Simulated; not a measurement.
**Geometry relaxation, with input and output: SnNO (part 1 of 3)**

SnNO (slab, 6 atoms in the cell), computed with DFT PBE+D3(BJ), scalar-relativistic, plane waves, PAW, PAW set soft_1, no spin polarisation.

The structure derives from a Materials Project entry. The input holds or restrains some coordinates. Forces given for the steps count only the free coordinates. Figures and captions count atoms from 1; the log counts them from 0 in places.

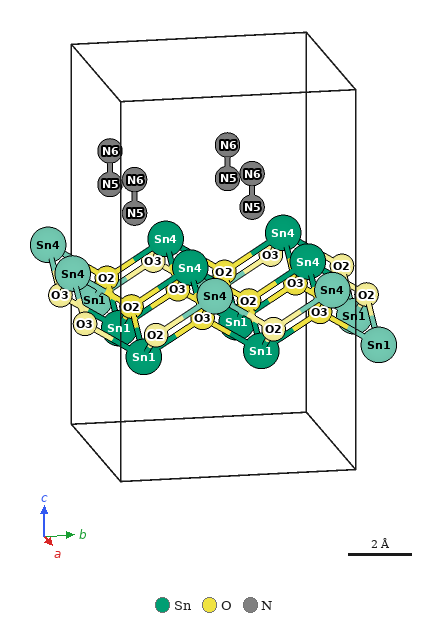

Figure 1. The input geometry (ball-and-stick view of the 2 × 2 repeat of the cell, with the vacuum cut short, seen slightly off an axis; neighbours outside the cell are drawn fainter; atoms are numbered from 1 in the order of the input). An atom can appear more than once, as a periodic image. Near neighbours in the periodic cell (some may lie outside the picture): Sn has 4 O at 2.25 Å; O has 4 Sn at 2.25 Å; N has 1 N at 1.10 Å.

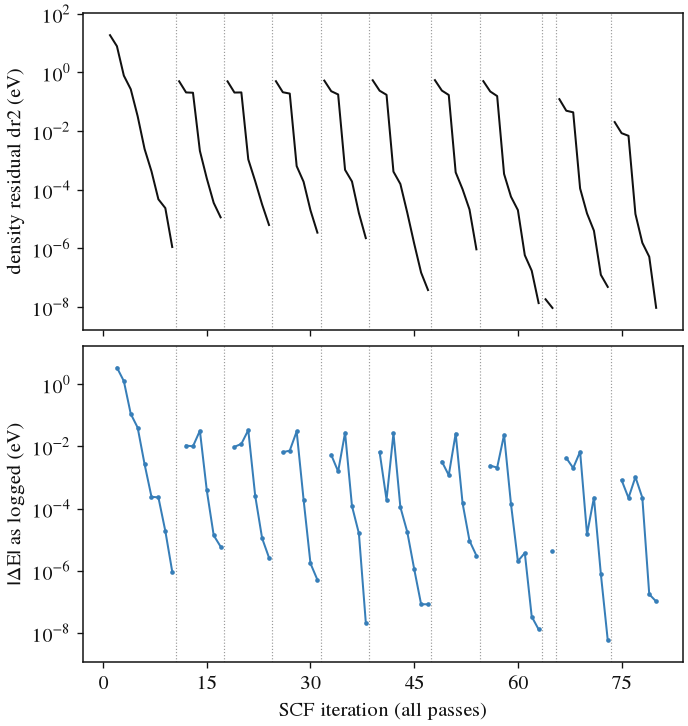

Figure 2. Convergence of the self-consistent field: density residual dr2 and size of the energy change against the SCF iteration. The dotted lines part the SCF passes of the relaxation: geometry steps, rejected trials and re-solves on a re-selected basis. The 11 passes take 2 to 10 iterations each, 80 in all.

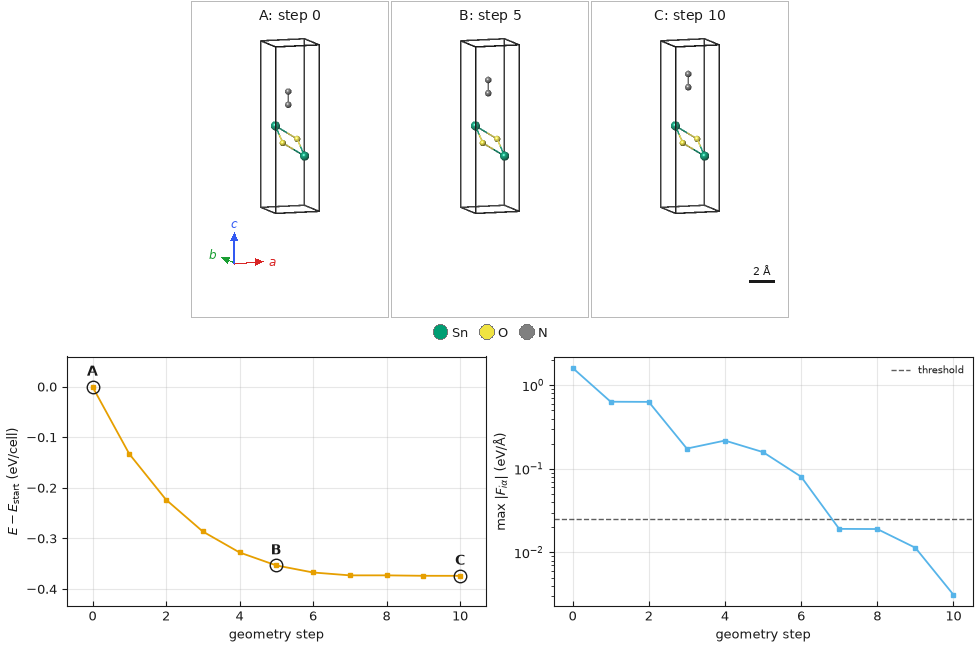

Figure 3. Frames of the restrained relaxation (ball-and-stick view of the cell of the calculation, with the vacuum cut short, seen slightly off an axis) above the curves, on which the letters mark them (the first geometry is step 0 here and step 1 in the log).

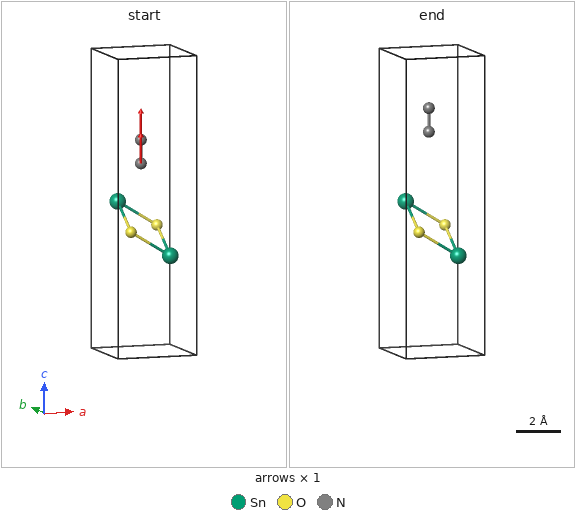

Figure 4. Before (left) and after (right) the restrained relaxation, at one scale (ball-and-stick view of the cell of the calculation, with the vacuum cut short, seen slightly off an axis). The red arrows give the displacements, at true length. Over 10 geometry steps the energy falls by 0.374 eV per cell of the calculation. Largest force component: 1.6 eV/Å at the start, 0.0031 eV/Å at the end. The largest moves, 1.47 Å, are those of N5 and N6. Sn and O stay in place. The lattice vectors keep their values. (Atoms are counted from 1 in the order of the input.)

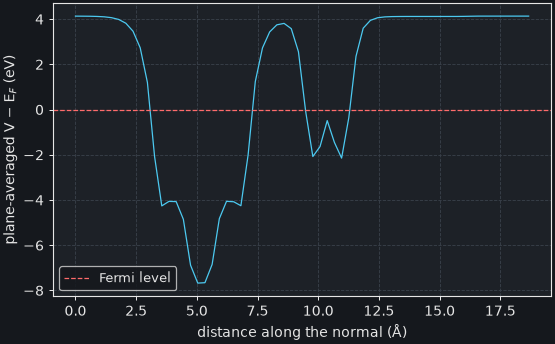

Figure 5. Plane average of the electrostatic potential energy of an electron across the cell, from the Fermi level. The vacuum level lies 4.12 eV above the Fermi level.

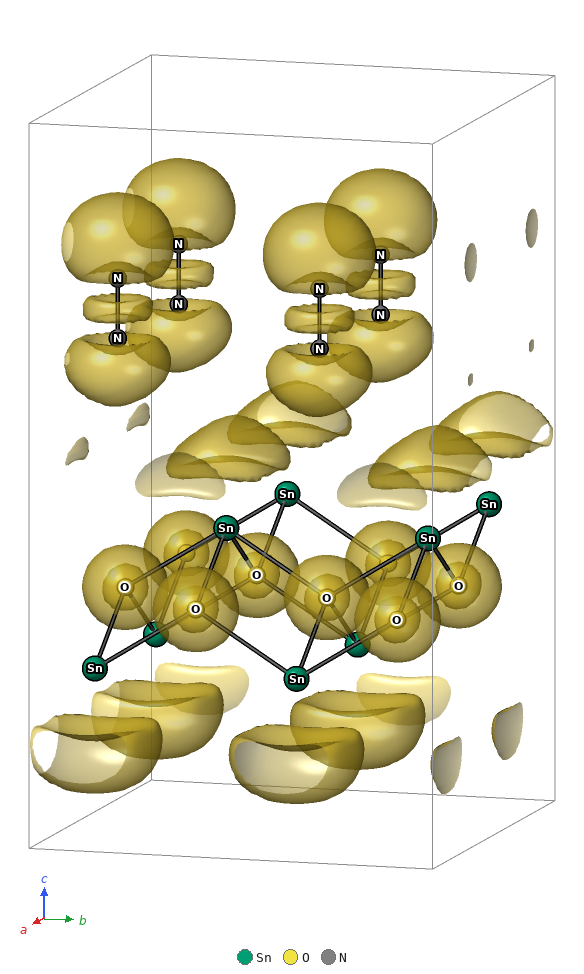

Figure 6. Isosurface of the ELF at 0.75 (yellow), seen slightly off an axis. Only the valence region is drawn (cores and ρ < 0.01 e/Å³ removed). Sticks mark near contacts. Profiles from the grid: N–N (1.10 Å): the ELF peaks at about 0.85 between the atoms (inside overlapping PAW spheres, so only a guide) (a multiple bond by its length, whose ELF region spreads away from the axis). Sn–O (2.25 Å): the ELF is about 0.20 at the midpoint. The fields are those of the smooth PAW valence density.

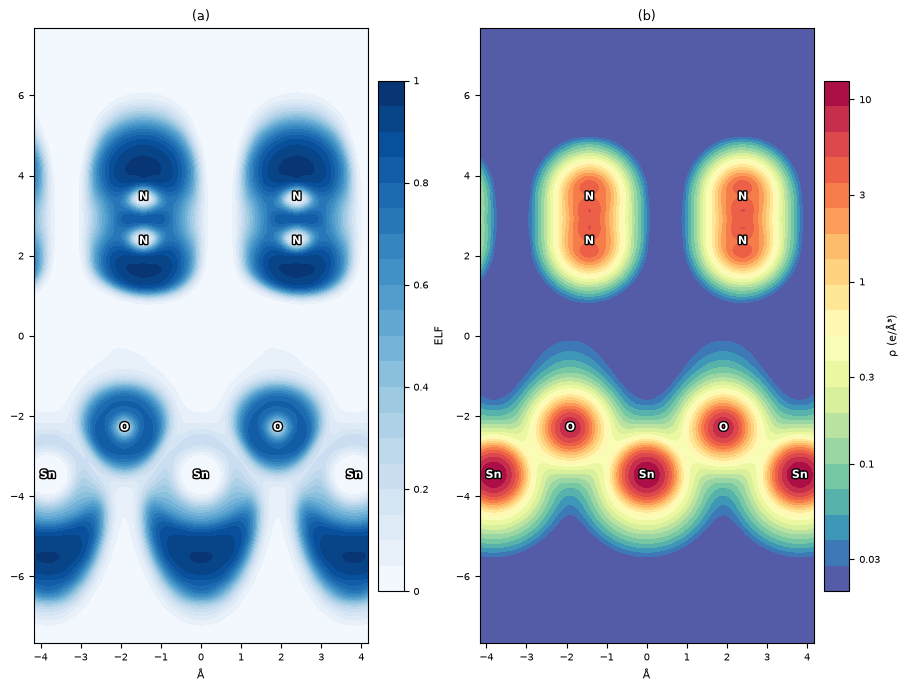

Figure 7. (a) electron localisation function; (b) valence charge density (pseudo) on the (010) plane of the calculation cell, a cut from vacuum to vacuum. The section cuts through Sn, O and N sites. N–N (1.10 Å): the density is about 4.5 e/Å³ at the midpoint, a local maximum along the line; the ELF peaks at about 0.85 between the atoms (inside overlapping PAW spheres, so only a guide); a double or triple bond. Sn–O (2.25 Å): the density is about 0.44 e/Å³ at the midpoint; the ELF is about 0.20 at the midpoint. The density dies away to nearly zero in the vacuum.

These pictures come from the run below.

## Input
```yaml
crystal:
  lattice:
    - [3.8201629938, 0.0, 0.0]
    - [0.0, 3.8201629938, 0.0]
    - [0.0, 0.0, 18.9630415395]
  atoms:
    - { symbol: Sn, position: [0.75, 0.25, 0.2109366259] }
    - { symbol: O, position: [0.25, 0.25, 0.2732431271] }
    - { symbol: O, position: [0.75, 0.75, 0.2732431271] }
    - { symbol: Sn, position: [0.25, 0.75, 0.3355496283] }
    - { symbol: "N", position: [0.375, 1.25, 0.4410179412] }
    - { symbol: "N", position: [0.375, 1.25, 0.4990255134] }
basis:
  ecutwfc: 420
kpoints:
  mp_grid: { grid: [7, 7, 1] }
hamiltonian:
  xc: pbe
  pseudopotentials: { kind: paw, paw: { folder: soft_1 } }
  dispersion: d3bj
scf:
  occupations: { method: gaussian, width: 0.05 }
output:
  forces: true
  eigenvalues: true
  write_density: true
  write_potential: true
  elf: true
  volumetric_format: npy
relax:
  adjacent_minimum: "off"
  f_tol: 0.025
  max_steps: 16
  constraints: [{ sites: [0, 1, 2, 3] }, { sites: [4, 5], fix: xy }]
efield:
  axis: 3
  dipole_correction: true
  ramp_width: 0.04
```

Launch command:
```bash
dft run input.yaml --threads 1 --pin off --max-ram 3072MiB --backend cpu --events-out ev --progress --plain --runs-dir out
```

## What the program printed
```
Engine: dft, aarch64-unknown-linux-gnu
Pseudopotentials: kind: paw
Pseudopotential: Sn, paw, valence charge 14, recommended cutoff 420 eV (normal), [file]
Pseudopotential: O, paw, valence charge 6, recommended cutoff 420 eV (normal), [file]
Pseudopotential: N, paw, valence charge 5, recommended cutoff 420 eV (normal), [file]
Functional definition: PBE
  parameter kappa = 0.804
  parameter beta = 0.06672455060314922
  exchange = pbe_x(kappa = kappa, mu = beta*pi^2/3)
  correlation = pbe_c(beta = beta)
Crystal: 6 atoms, lattice volume = 276.740 Å³
Basis set: ecut = 420 eV, 5407 PW (Γ), exchange–correlation on 54×54×256 points (8 copies of the dense FFT grid, shifted against one another)
Bands: 31, of which v1, the nominal top of the filled ones, is band 25 counted from 1 (24 counted from 0)
Symmetry: 2 space group operations
Space group: Pm (ITA 6), of the structure as read, at distance tolerance 6.5e-5 Å
k-points: 16 of 49 (time reversal used)
Non-local potential: Sn, projectors of the file, l = 0: 2, l = 1: 2, l = 2: 2, l = 3: 1
Non-local potential: O, projectors of the file, l = 0: 2, l = 1: 2, l = 2: 1
Non-local potential: N, projectors of the file, l = 0: 2, l = 1: 2, l = 2: 1
PAW form: soft (Blöchl's): semilocal exchange-correlation on the pseudo side does not see the compensation charge
PAW one-centre angular grid: Sn, 590 points (default); XC on 64 Gauss nodes
PAW one-centre angular grid: O, 110 points (default); XC on 64 Gauss nodes
PAW one-centre angular grid: N, 110 points (default); XC on 64 Gauss nodes
Initial density: superposition of atomic densities (neutral atoms: chi_scale 0, normalization atom)
Initial wavefunctions: pseudopotential atomic-orbital guess
Functional: x = pbe(κ = 0.804, μ = 0.2195149727645171), c = pbe(β = 0.06672455060314922)
SCF iter   1: F=—  HF=-13956.634590 eV  |F-HF|=—  |Δ(HF+E_count)|=         —  Δρ=8.01e-2  dr2=1.87e1  ethr=3.10e-3  p=-0.000 e·Å  D=-2.36e-6 V/Å  ΔV_dip=0.00 eV  dr2_dipole=3.14e-4  V_vac-E_F(+/−)=5.97/5.97 eV  ⟨swp⟩=7.1  Hψ=2468  notcnv=0
efield: sawtooth ramp at fractional position 0.8350 (placed from the atoms, in the widest stretch of the axis that holds none; the zero of the levels goes with the place), width 0.0400; the density the first Hamiltonian is built on has a dipole p = -0.000 e·Å; the dipole correction subtracts the counter field D = -2.36e-6 V/Å, which shifts the + side's vacuum level by +0.00 eV against the − side's; the planar-averaged density in the ramp window peaks in size at 1.1e-6 e/Å³
preconditioner: auto → Resta (q_TF=auto, 2.051 Å⁻¹)  ε∞=1.9  [insulator: Δε(μ)=2.581 eV  Ē_g=16.697 eV  σ=0.050 eV  W_gap=1.00  n_scr=40 (ndim 8)  ℏωp=15.5 eV  f_vac=0.570  D(μ)=0.00/eV (n_scr^D=0)  ε∞_Penn≈1.9  vacuum switching on, ρ_ref=2.0e-2 e/Å³]
SCF iter   2: F=—  HF=-13953.175312 eV  |F-HF|=—  |Δ(HF+E_count)|=    3.46e0  Δρ=5.80e-2  dr2=7.88e0  ethr=3.10e-3  p=-0.002 e·Å  D=-1.16e-3 V/Å  ΔV_dip=0.02 eV  dr2_dipole=7.89e-2  V_vac-E_F(+/−)=3.65/3.62 eV  ⟨swp⟩=3.9  Hψ=1291  notcnv=0  defer=27
SCF iter   3: F=—  HF=-13951.902463 eV  |F-HF|=—  |Δ(HF+E_count)|=    1.27e0  Δρ=1.69e-2  dr2=7.82e-1  ethr=3.10e-3  p=-0.082 e·Å  D=-5.33e-2 V/Å  ΔV_dip=1.01 eV  dr2_dipole=5.23e-2  V_vac-E_F(+/−)=5.02/4.01 eV  ⟨swp⟩=2.9  Hψ=970  notcnv=0  defer=29
SCF iter   4: F=—  HF=-13951.790779 eV  |F-HF|=—  |Δ(HF+E_count)|=   1.12e-1  Δρ=9.75e-3  dr2=2.69e-1  ethr=1.56e-3  p=0.044 e·Å  D=2.86e-2 V/Å  ΔV_dip=-0.54 eV  dr2_dipole=4.32e-2  V_vac-E_F(+/−)=3.97/4.52 eV  ⟨swp⟩=2.5  Hψ=1104  notcnv=0  defer=27
SCF iter   5: F=—  HF=-13951.750354 eV  |F-HF|=—  |Δ(HF+E_count)|=   4.04e-2  Δρ=4.01e-3  dr2=3.22e-2  ethr=5.38e-4  p=-0.016 e·Å  D=-1.05e-2 V/Å  ΔV_dip=0.20 eV  dr2_dipole=2.75e-4  V_vac-E_F(+/−)=4.28/4.08 eV  ⟨swp⟩=2.2  Hψ=1095  notcnv=0  defer=28
SCF iter   6: F=—  HF=-13951.747662 eV  |F-HF|=—  |Δ(HF+E_count)|=   2.69e-3  Δρ=9.58e-4  dr2=2.47e-3  ethr=6.43e-5  p=-0.016 e·Å  D=-1.02e-2 V/Å  ΔV_dip=0.19 eV  dr2_dipole=2.54e-5  V_vac-E_F(+/−)=4.25/4.06 eV  ⟨swp⟩=2.1  Hψ=936  notcnv=0  defer=28
SCF iter   7: F=—  HF=-13951.747902 eV  |F-HF|=—  |Δ(HF+E_count)|=   2.40e-4  Δρ=4.23e-4  dr2=4.26e-4  ethr=4.94e-6  p=-0.013 e·Å  D=-8.46e-3 V/Å  ΔV_dip=0.16 eV  dr2_dipole=1.51e-5  V_vac-E_F(+/−)=4.27/4.11 eV  ⟨swp⟩=2.2  Hψ=599  notcnv=0  defer=28
SCF iter   8: F=—  HF=-13951.748133 eV  |F-HF|=—  |Δ(HF+E_count)|=   2.30e-4  Δρ=1.39e-4  dr2=4.74e-5  ethr=8.52e-7  p=-0.015 e·Å  D=-9.81e-3 V/Å  ΔV_dip=0.19 eV  dr2_dipole=8.77e-7  V_vac-E_F(+/−)=4.28/4.10 eV  ⟨swp⟩=2.0  Hψ=662  notcnv=0  defer=28
SCF iter   9: F=—  HF=-13951.748152 eV  |F-HF|=—  |Δ(HF+E_count)|=   1.91e-5  Δρ=9.74e-5  dr2=2.38e-5  ethr=3.12e-8  p=-0.015 e·Å  D=-9.70e-3 V/Å  ΔV_dip=0.18 eV  dr2_dipole=3.27e-7  V_vac-E_F(+/−)=4.28/4.10 eV  ⟨swp⟩=22.3  Hψ=6004  notcnv=0
SCF iter  10: F=-13951.748152 eV  HF=-13951.748151 eV  |F-HF|=8.82e-7  |Δ(HF+E_count)|=   9.40e-7  Δρ=2.29e-5  dr2=1.12e-6  ethr=3.12e-8  p=-0.015 e·Å  D=-9.54e-3 V/Å  ΔV_dip=0.18 eV  dr2_dipole=8.39e-9  V_vac-E_F(+/−)=4.28/4.10 eV  ⟨swp⟩=14.4  Hψ=5073  notcnv=0
SCF 1 converged in 10 iterations: F = -13951.748152 eV  dr2 = 1.12e-6
  greatest PAW one-centre occupation: 0.993 electrons in one spin orbital (limit 2), on the Sn atom at site 3 (counted from 0), in its partial waves of l = 2
relax step   1: F+E_penalty+E_count = -13951.74815175 eV  Δ(F+E_penalty+E_count) = +0.000e0 eV  max|allowed force component| = 1.618e0 eV/Å  Δτ_max = 0.0000 Å  (10 SCF iters, dr2 threshold 1.56e-5 eV, accepted)
Initial density: handed on by an earlier stage of this run
Initial wavefunctions: those handed on with the density
iter 1 solved again at ethr=9.88e-4 eV; its pass at ethr=3.10e-3 eV (dr2=4.94e-1 eV) is discarded
SCF iter   1: F=—  HF=-13951.913932 eV  |F-HF|=—  |Δ(HF+E_count)|=         —  Δρ=2.85e-2  dr2=5.01e-1  ethr=9.88e-4  p=-0.015 e·Å  D=-9.54e-3 V/Å  ΔV_dip=0.18 eV  dr2_dipole=1.58e-3  V_vac-E_F(+/−)=4.27/4.09 eV  ⟨swp⟩=1.0  Hψ=2193  notcnv=0  defer=7
efield: sawtooth ramp at fractional position 0.8350 (handed on by an earlier solve), width 0.0400; the density the first Hamiltonian is built on has a dipole p = -0.015 e·Å; the dipole correction subtracts the counter field D = -9.54e-3 V/Å, which shifts the + side's vacuum level by +0.18 eV against the − side's; the planar-averaged density in the ramp window peaks in size at 3.7e-6 e/Å³
preconditioner: auto → Resta (q_TF=auto, 2.051 Å⁻¹)  ε∞=1.9  [insulator: Δε(μ)=2.014 eV  Ē_g=16.621 eV  σ=0.050 eV  W_gap=1.00  n_scr=40 (ndim 8)  ℏωp=15.8 eV  f_vac=0.589  D(μ)=0.00/eV (n_scr^D=0)  ε∞_Penn≈1.9  vacuum switching on, ρ_ref=2.0e-2 e/Å³]
SCF iter   2: F=—  HF=-13951.903266 eV  |F-HF|=—  |Δ(HF+E_count)|=   1.07e-2  Δρ=1.43e-2  dr2=2.09e-1  ethr=9.88e-4  p=-0.038 e·Å  D=-2.51e-2 V/Å  ΔV_dip=0.48 eV  dr2_dipole=7.35e-3  V_vac-E_F(+/−)=4.56/4.09 eV  ⟨swp⟩=2.0  Hψ=934  notcnv=0  defer=7
SCF iter   3: F=—  HF=-13951.913367 eV  |F-HF|=—  |Δ(HF+E_count)|=   1.01e-2  Δρ=9.53e-3  dr2=2.04e-1  ethr=4.18e-4  p=0.015 e·Å  D=9.71e-3 V/Å  ΔV_dip=-0.18 eV  dr2_dipole=1.50e-2  V_vac-E_F(+/−)=4.06/4.24 eV  ⟨swp⟩=3.0  Hψ=966  notcnv=0  defer=14
SCF iter   4: F=—  HF=-13951.881304 eV  |F-HF|=—  |Δ(HF+E_count)|=   3.21e-2  Δρ=9.82e-4  dr2=2.12e-3  ethr=4.08e-4  p=-0.020 e·Å  D=-1.31e-2 V/Å  ΔV_dip=0.25 eV  dr2_dipole=4.42e-4  V_vac-E_F(+/−)=4.35/4.10 eV  ⟨swp⟩=2.0  Hψ=1087  notcnv=0  defer=25
SCF iter   5: F=—  HF=-13951.880918 eV  |F-HF|=—  |Δ(HF+E_count)|=   3.86e-4  Δρ=4.25e-4  dr2=2.44e-4  ethr=4.23e-6  p=-0.013 e·Å  D=-8.35e-3 V/Å  ΔV_dip=0.16 eV  dr2_dipole=4.50e-6  V_vac-E_F(+/−)=4.30/4.14 eV  ⟨swp⟩=2.0  Hψ=574  notcnv=0  defer=26
SCF iter   6: F=—  HF=-13951.880932 eV  |F-HF|=—  |Δ(HF+E_count)|=   1.38e-5  Δρ=1.70e-4  dr2=3.58e-5  ethr=2.00e-7  p=-0.013 e·Å  D=-8.36e-3 V/Å  ΔV_dip=0.16 eV  dr2_dipole=1.08e-6  V_vac-E_F(+/−)=4.30/4.14 eV  ⟨swp⟩=17.6  Hψ=5197  notcnv=0
SCF iter   7: F=-13951.880929 eV  HF=-13951.880938 eV  |F-HF|=9.24e-6  |Δ(HF+E_count)|=   5.98e-6  Δρ=6.39e-5  dr2=1.15e-5  ethr=7.16e-8  p=-0.013 e·Å  D=-8.70e-3 V/Å  ΔV_dip=0.17 eV  dr2_dipole=1.17e-6  V_vac-E_F(+/−)=4.30/4.14 eV  ⟨swp⟩=15.2  Hψ=5253  notcnv=0
SCF 2 converged in 7 iterations: F = -13951.880929 eV  dr2 = 1.15e-5
[... from here on the iterations of each SCF are left out, up to the last one ...]
relax step   2: F+E_penalty+E_count = -13951.88092894 eV  Δ(F+E_penalty+E_count) = -1.328e-1 eV  max|allowed force component| = 6.359e-1 eV/Å  Δτ_max = 0.1973 Å  (7 SCF iters, dr2 threshold 1.00e-4 eV, accepted)
efield: sawtooth ramp at fractional position 0.8350 (handed on by an earlier solve), width 0.0400; the density the first Hamiltonian is built on has a dipole p = -0.013 e·Å; the dipole correction subtracts the counter field D = -8.70e-3 V/Å, which shifts the + side's vacuum level by +0.16 eV against the − side's; the planar-averaged density in the ramp window peaks in size at 3.9e-6 e/Å³
preconditioner: auto → Resta (q_TF=auto, 2.051 Å⁻¹)  ε∞=1.9  [insulator: Δε(μ)=2.120 eV  Ē_g=16.598 eV  σ=0.050 eV  W_gap=1.00  n_scr=40 (ndim 8)  ℏωp=15.8 eV  f_vac=0.583  D(μ)=0.00/eV (n_scr^D=0)  ε∞_Penn≈1.9  vacuum switching on, ρ_ref=2.0e-2 e/Å³]
SCF 3 converged in 7 iterations: F = -13951.971411 eV  dr2 = 6.31e-6
```

A run of the PBE+D3(BJ) relaxation behind this (6 atoms in its input) needed 3.4 min of wall time on one thread of Arm Neoverse V2, with a peak memory of 0.46 GiB. The host was shared, so the time is rough. The program was a development build.
